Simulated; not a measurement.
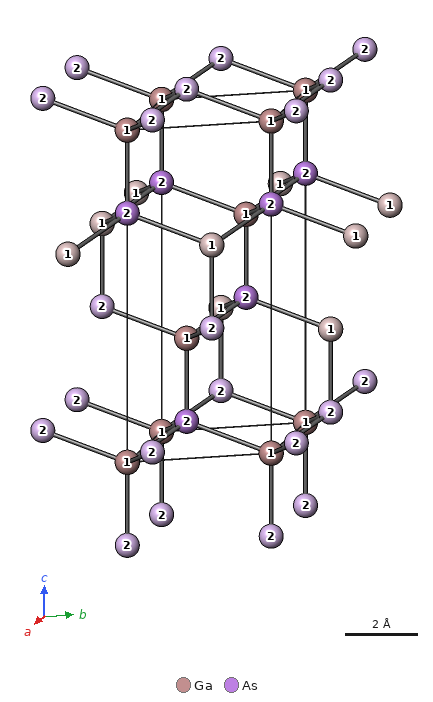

The starting structure (ball-and-stick view of the cell 3 times as large as that of the calculation, set on its symmetry axes, seen slightly off an axis; neighbours outside the cell are drawn fainter; atoms are numbered from 1 in the order of the input). An atom can appear more than once, as a periodic image. Near neighbours in the periodic cell (some may lie outside the picture): Ga has 4 As at 2.38 to 2.56 Å; As has 4 Ga at 2.38 to 2.56 Å.

**Run report: GaAs, geometry relaxation (part 1 of 2)**

- system: GaAs (R3m, 2 atoms in the cell)
- method: DFT PBE, scalar-relativistic, plane waves, PAW, no spin polarisation

The structure derives from an entry of the Crystallography Open Database. It belongs to a series of runs on one base structure; here: film's bulk on the substrate's plane, third vector and atoms relaxed. Figures and captions count atoms from 1; the log counts them from 0 in places.

**The input**
```yaml
crystal:
  lattice:
    - [4.2144047909, 0.0, 0.0]
    - [-2.1072023954, 3.6497816107, 0.0]
    - [2.1072023954, -1.2165938702, 3.1742410345]
  atoms:
    - { symbol: Ga, position: [0.0, 0.0, 0.0] }
    - { symbol: As, position: [0.75, 0.25, 0.75] }
basis:
  ecutwfc: 420
kpoints:
  mp_grid: { grid: [9, 9, 11] }
hamiltonian:
  xc: pbe
scf:
  occupations: { method: gaussian, width: 0.02 }
output:
  forces: true
  stress: true
  eigenvalues: true
relax:
  adjacent_minimum: "off"
  f_tol: 0.01
  max_steps: 50
  cell: { fix: [a, b, gamma], stress_tol: 0.1 }
```

Run on 1 thread of Arm Neoverse V2, 24 GiB of memory available, shared host.

Run as:
```bash
dft run input.yaml --threads 1 --pin off --max-ram 2560MiB --backend cpu --events-out ev --progress --plain --runs-dir out
```

**What the program printed**
```
Warning: crystal.symmetry: narrowed to the stabiliser of the k-point mesh — unitary ops 6 → 2; excluded 4 operations that carry a point of the 9×9×11 mesh (shift [0, 0, 0]) off the mesh (the run samples exactly the mesh kpoints.mp_grid names, as under crystal.symmetry.detect: false, and its converged state has the mesh's symmetry, not the crystal's; ε∞, the Born charges and the force constants of a linear response (`dielectric:` by the response, `phonons.method: dfpt`) are averaged over those of the crystal's operations that the state keeps within a tolerance, where `mesh_tensors`, `unaveraged_element` or `gamma_mean_max_change_ev_ang2` stands beside them; a row that `dielectric.field_direction` solves alone is averaged likewise, with nothing beside; a Γ-centred mesh of equal divisions is mapped onto itself by every operation and keeps the whole group, as does a half-shifted one under kpoints.further_shifts: images)
Engine: dft, aarch64-unknown-linux-gnu
Pseudopotentials: kind: paw
Pseudopotential: Ga, paw, valence charge 13, recommended cutoff 420 eV (normal), Ga.paw
Pseudopotential: As, paw, valence charge 15, recommended cutoff 420 eV (normal), As.paw
Functional definition: PBE
  parameter kappa = 0.804
  parameter beta = 0.06672455060314922
  exchange = pbe_x(kappa = kappa, mu = beta*pi^2/3)
  correlation = pbe_c(beta = beta)
Crystal: 2 atoms, lattice volume = 48.825 Å³
Basis set: ecut = 420 eV, 941 PW (Γ), exchange–correlation on 60×60×54 points (8 copies of the dense FFT grid, shifted against one another)
Bands: 18, of which v1, the nominal top of the filled ones, is band 14 counted from 1 (13 counted from 0)
Symmetry: 2 space group operations
k-points: 250 of 891 (time reversal used)
Non-local potential: Ga, projectors of the file, l = 0: 2, l = 1: 2, l = 2: 3, l = 3: 1
Non-local potential: As, projectors of the file, l = 0: 2, l = 1: 2, l = 2: 3, l = 3: 1
PAW form: soft (Blöchl's): semilocal exchange-correlation on the pseudo side does not see the compensation charge
PAW one-centre angular grid: Ga, 590 points (default); XC on 64 Gauss nodes
PAW one-centre angular grid: As, 590 points (default); XC on 64 Gauss nodes
Initial density: superposition of atomic densities (neutral atoms: chi_scale 0, normalization atom), corrected by the library's trained network
Initial wavefunctions: pseudopotential atomic-orbital guess
Functional: x = pbe(κ = 0.804, μ = 0.2195149727645171), c = pbe(β = 0.06672455060314922)
SCF iter   1: F=—  HF=-8639.767146 eV  |F-HF|=—  |Δ(HF+E_count)|=         —  Δρ=1.73e-3  dr2=2.43e-3  ethr=1.77e-3  ⟨swp⟩=6.0  Hψ=21053  notcnv=0
preconditioner: auto → none  [insulator: Δε(μ)=0.212 eV  Ē_g=15.131 eV  σ=0.020 eV  W_gap=1.00  n_scr=14 (ndim 8)  ℏωp=22.5 eV  f_vac=0.108  D(μ)=0.00/eV (n_scr^D=0)  ε∞_Penn≈3.2]
SCF iter   2: F=—  HF=-8639.766391 eV  |F-HF|=—  |Δ(HF+E_count)|=   7.55e-4  Δρ=8.00e-4  dr2=3.04e-4  ethr=8.67e-6  ⟨swp⟩=2.0  Hψ=9750  notcnv=0
SCF iter   3: F=—  HF=-8639.766341 eV  |F-HF|=—  |Δ(HF+E_count)|=   5.03e-5  Δρ=2.73e-4  dr2=4.21e-5  ethr=1.09e-6  ⟨swp⟩=2.0  Hψ=7115  notcnv=0
SCF iter   4: F=—  HF=-8639.766357 eV  |F-HF|=—  |Δ(HF+E_count)|=   1.60e-5  Δρ=1.12e-4  dr2=6.41e-6  ethr=1.51e-7  ⟨swp⟩=2.0  Hψ=6750  notcnv=0
SCF iter   5: F=—  HF=-8639.766364 eV  |F-HF|=—  |Δ(HF+E_count)|=   6.93e-6  Δρ=2.15e-5  dr2=2.21e-7  ethr=2.29e-8  ⟨swp⟩=2.3  Hψ=6728  notcnv=0
SCF iter   6: F=-8639.766364 eV  HF=-8639.766364 eV  |F-HF|=1.07e-8  |Δ(HF+E_count)|=   3.83e-7  Δρ=4.15e-6  dr2=7.82e-9  ethr=3.57e-10  ⟨swp⟩=5.0  Hψ=20444  notcnv=0
SCF 1 converged in 6 iterations: F = -8639.766364 eV  dr2 = 7.82e-9
  greatest PAW one-centre occupation: 0.999 electrons in one spin orbital (limit 2), on the As atom at site 1 (counted from 0), in its partial waves of l = 2
relax step   1: F+E_penalty+E_count = -8639.76636417 eV  Δ(F+E_penalty+E_count) = +0.000e0 eV  max|allowed force component| = 7.097e-1 eV/Å  Δτ_max = 0.0000 Å  P = -0.944 GPa  Ω = 48.825 Å³  fix = [a, b, gamma]  reactions: a -4.572, b -4.572 GPa; gamma +2.641 GPa/rad  (6 SCF iters, dr2 threshold 1.00e-7 eV, accepted)
Crystal: 2 atoms, lattice volume = 49.835 Å³
Basis set: ecut = 420 eV, 971 PW (Γ), exchange–correlation on 60×60×54 points (8 copies of the dense FFT grid, shifted against one another)
Initial density: handed on by an earlier stage of this run
Initial wavefunctions: those handed on with the density
iter 1 solved again at ethr=4.69e-6 eV; its pass at ethr=3.10e-3 eV (dr2=1.31e-3 eV) is discarded
SCF iter   1: F=—  HF=-8639.801460 eV  |F-HF|=—  |Δ(HF+E_count)|=         —  Δρ=1.77e-3  dr2=1.39e-3  ethr=4.69e-6  ⟨swp⟩=2.0  Hψ=29160  notcnv=0
preconditioner: auto → none  [insulator: Δε(μ)=0.250 eV  Ē_g=15.021 eV  σ=0.020 eV  W_gap=1.00  n_scr=14 (ndim 8)  ℏωp=22.3 eV  f_vac=0.109  D(μ)=0.00/eV (n_scr^D=0)  ε∞_Penn≈3.2]
SCF iter   2: F=—  HF=-8639.801176 eV  |F-HF|=—  |Δ(HF+E_count)|=   2.84e-4  Δρ=6.87e-4  dr2=1.46e-4  ethr=4.69e-6  ⟨swp⟩=2.7  Hψ=7720  notcnv=0
SCF iter   3: F=—  HF=-8639.801210 eV  |F-HF|=—  |Δ(HF+E_count)|=   3.49e-5  Δρ=1.89e-4  dr2=1.42e-5  ethr=5.20e-7  ⟨swp⟩=3.0  Hψ=8138  notcnv=0
SCF iter   4: F=—  HF=-8639.801215 eV  |F-HF|=—  |Δ(HF+E_count)|=   4.33e-6  Δρ=6.56e-5  dr2=1.94e-6  ethr=5.08e-8  ⟨swp⟩=2.0  Hψ=8000  notcnv=0
SCF iter   5: F=-8639.801215 eV  HF=-8639.801215 eV  |F-HF|=1.21e-8  |Δ(HF+E_count)|=   2.58e-8  Δρ=1.85e-5  dr2=8.79e-8  ethr=7.14e-10  ⟨swp⟩=3.0  Hψ=19425  notcnv=0
SCF 2 converged in 5 iterations: F = -8639.801215 eV  dr2 = 8.79e-8
relax step   2: F+E_penalty+E_count = -8639.80121474 eV  Δ(F+E_penalty+E_count) = -3.485e-2 eV  max|allowed force component| = 2.350e-1 eV/Å  Δτ_max = 0.0108 Å  P = -2.437 GPa  Ω = 49.835 Å³  energy of the carried Pulay correction = -1.982e-4 eV  fix = [a, b, gamma]  reactions: a -4.575, b -4.575 GPa; gamma +2.641 GPa/rad  (5 SCF iters, dr2 threshold 2.00e-7 eV, accepted)
Crystal: 2 atoms, lattice volume = 49.923 Å³
iter 1 solved again at ethr=1.29e-6 eV; its pass at ethr=3.10e-3 eV (dr2=3.61e-4 eV) is discarded
SCF iter   1: F=—  HF=-8639.804876 eV  |F-HF|=—  |Δ(HF+E_count)|=         —  Δρ=1.41e-3  dr2=3.60e-4  ethr=1.29e-6  ⟨swp⟩=2.1  Hψ=25554  notcnv=0
preconditioner: auto → none  [insulator: Δε(μ)=0.239 eV  Ē_g=15.010 eV  σ=0.020 eV  W_gap=1.00  n_scr=14 (ndim 8)  ℏωp=22.3 eV  f_vac=0.106  D(μ)=0.00/eV (n_scr^D=0)  ε∞_Penn≈3.2]
SCF iter   2: F=—  HF=-8639.804829 eV  |F-HF|=—  |Δ(HF+E_count)|=   4.68e-5  Δρ=5.99e-4  dr2=6.28e-5  ethr=1.29e-6  ⟨swp⟩=2.4  Hψ=6821  notcnv=0
SCF iter   3: F=—  HF=-8639.804840 eV  |F-HF|=—  |Δ(HF+E_count)|=   1.07e-5  Δρ=8.13e-5  dr2=2.71e-6  ethr=2.24e-7  ⟨swp⟩=2.2  Hψ=6840  notcnv=0
SCF iter   4: F=—  HF=-8639.804840 eV  |F-HF|=—  |Δ(HF+E_count)|=   2.14e-7  Δρ=3.42e-5  dr2=6.10e-7  ethr=9.67e-9  ⟨swp⟩=2.0  Hψ=8000  notcnv=0
SCF iter   5: F=-8639.804840 eV  HF=-8639.804840 eV  |F-HF|=2.97e-8  |Δ(HF+E_count)|=   1.78e-7  Δρ=1.17e-5  dr2=5.88e-8  ethr=7.14e-10  ⟨swp⟩=5.2  Hψ=20751  notcnv=0
SCF 3 converged in 5 iterations: F = -8639.804840 eV  dr2 = 5.88e-8
relax step   3: F+E_penalty+E_count = -8639.80483959 eV  Δ(F+E_penalty+E_count) = -3.625e-3 eV  max|allowed force component| = 9.905e-3 eV/Å  Δτ_max = 0.0129 Å  P = -2.660 GPa  Ω = 49.923 Å³  energy of the carried Pulay correction = -2.153e-4 eV  fix = [a, b, gamma]  reactions: a -4.381, b -4.381 GPa; gamma +2.528 GPa/rad  (5 SCF iters, dr2 threshold 2.00e-7 eV, accepted)
Crystal: 2 atoms, lattice volume = 50.295 Å³
iter 1 solved again at ethr=4.29e-7 eV; its pass at ethr=3.10e-3 eV (dr2=1.20e-4 eV) is discarded
SCF iter   1: F=—  HF=-8639.805731 eV  |F-HF|=—  |Δ(HF+E_count)|=         —  Δρ=6.12e-4  dr2=1.39e-4  ethr=4.29e-7  ⟨swp⟩=3.1  Hψ=28087  notcnv=0
preconditioner: auto → none  [insulator: Δε(μ)=0.221 eV  Ē_g=14.977 eV  σ=0.020 eV  W_gap=1.00  n_scr=14 (ndim 8)  ℏωp=22.2 eV  f_vac=0.108  D(μ)=0.00/eV (n_scr^D=0)  ε∞_Penn≈3.2]
SCF iter   2: F=—  HF=-8639.805696 eV  |F-HF|=—  |Δ(HF+E_count)|=   3.51e-5  Δρ=2.71e-4  dr2=1.76e-5  ethr=4.29e-7  ⟨swp⟩=2.0  Hψ=5427  notcnv=0
SCF iter   3: F=—  HF=-8639.805695 eV  |F-HF|=—  |Δ(HF+E_count)|=   7.51e-7  Δρ=4.85e-5  dr2=5.88e-7  ethr=6.29e-8  ⟨swp⟩=2.4  Hψ=6079  notcnv=0
SCF iter   4: F=-8639.805695 eV  HF=-8639.805695 eV  |F-HF|=2.94e-8  |Δ(HF+E_count)|=   2.24e-7  Δρ=1.35e-5  dr2=5.42e-8  ethr=7.14e-10  ⟨swp⟩=5.7  Hψ=21898  notcnv=0
SCF 4 converged in 4 iterations: F = -8639.805695 eV  dr2 = 5.42e-8
relax step   4: F+E_penalty+E_count = -8639.80569521 eV  Δ(F+E_penalty+E_count) = -8.556e-4 eV  max|allowed force component| = 4.573e-3 eV/Å  Δτ_max = 0.0046 Å  P = -3.015 GPa  Ω = 50.295 Å³  energy of the carried Pulay correction = -2.871e-4 eV  fix = [a, b, gamma]  reactions: a -4.521, b -4.521 GPa; gamma +2.609 GPa/rad  (4 SCF iters, dr2 threshold 2.00e-7 eV, accepted)
Basis set: ecut = 420 eV, 971 PW (Γ), exchange–correlation on 60×60×60 points (8 copies of the dense FFT grid, shifted against one another)
Initial wavefunctions: pseudopotential atomic-orbital guess (no wavefunctions were taken with the density)
iter 1 solved again at ethr=2.46e-7 eV; its pass at ethr=3.10e-3 eV (dr2=6.90e-5 eV) is discarded
SCF iter   1: F=—  HF=-8639.803701 eV  |F-HF|=—  |Δ(HF+E_count)|=         —  Δρ=4.01e-4  dr2=2.31e-6  ethr=2.46e-7  ⟨swp⟩=3.0  Hψ=31736  notcnv=0
preconditioner: auto → none  [insulator: Δε(μ)=0.220 eV  Ē_g=14.981 eV  σ=0.020 eV  W_gap=1.00  n_scr=14 (ndim 8)  ℏωp=22.2 eV  f_vac=0.108  D(μ)=0.00/eV (n_scr^D=0)  ε∞_Penn≈3.2]
SCF iter   2: F=—  HF=-8639.805423 eV  |F-HF|=—  |Δ(HF+E_count)|=   1.72e-3  Δρ=2.01e-4  dr2=5.71e-7  ethr=8.24e-9  ⟨swp⟩=2.0  Hψ=5512  notcnv=0
SCF iter   3: F=—  HF=-8639.805955 eV  |F-HF|=—  |Δ(HF+E_count)|=   5.33e-4  Δρ=4.60e-5  dr2=8.26e-8  ethr=2.04e-9  ⟨swp⟩=2.4  Hψ=6911  notcnv=0
SCF iter   4: F=—  HF=-8639.805983 eV  |F-HF|=—  |Δ(HF+E_count)|=   2.80e-5  Δρ=7.81e-6  dr2=1.34e-8  ethr=2.95e-10  ⟨swp⟩=2.0  Hψ=8000  notcnv=0
SCF iter   5: F=—  HF=-8639.805984 eV  |F-HF|=—  |Δ(HF+E_count)|=   5.70e-7  Δρ=1.19e-6  dr2=3.21e-10  ethr=4.78e-11  ⟨swp⟩=3.0  Hψ=8000  notcnv=0
SCF iter   6: F=-8639.805984 eV  HF=-8639.805984 eV  |F-HF|=1.14e-9  |Δ(HF+E_count)|=   9.76e-9  Δρ=4.64e-7  dr2=6.30e-11  ethr=1.00e-12  ⟨swp⟩=4.7  Hψ=16177  notcnv=0
SCF 5 converged in 6 iterations: F = -8639.805984 eV  dr2 = 6.30e-11
relax step   5: F+E_penalty+E_count = -8639.80598380 eV  Δ(F+E_penalty+E_count) = -2.886e-4 eV  max|allowed force component| = 4.421e-3 eV/Å  Δτ_max = 0.0000 Å  P = -3.015 GPa  Ω = 50.295 Å³  fix = [a, b, gamma]  reactions: a -4.521, b -4.521 GPa; gamma +2.609 GPa/rad  stress off target by 2.18e-3 GPa on what of the cell is left free  SCF on the basis re-selected at this cell (its energy is not comparable with the rows above)  (6 SCF iters)
```

Cost: the PBE cell relaxation behind this (2 atoms in its input) took 99 s (wall time) on one thread of Arm Neoverse V2. The machine was shared, and the program was a development build.
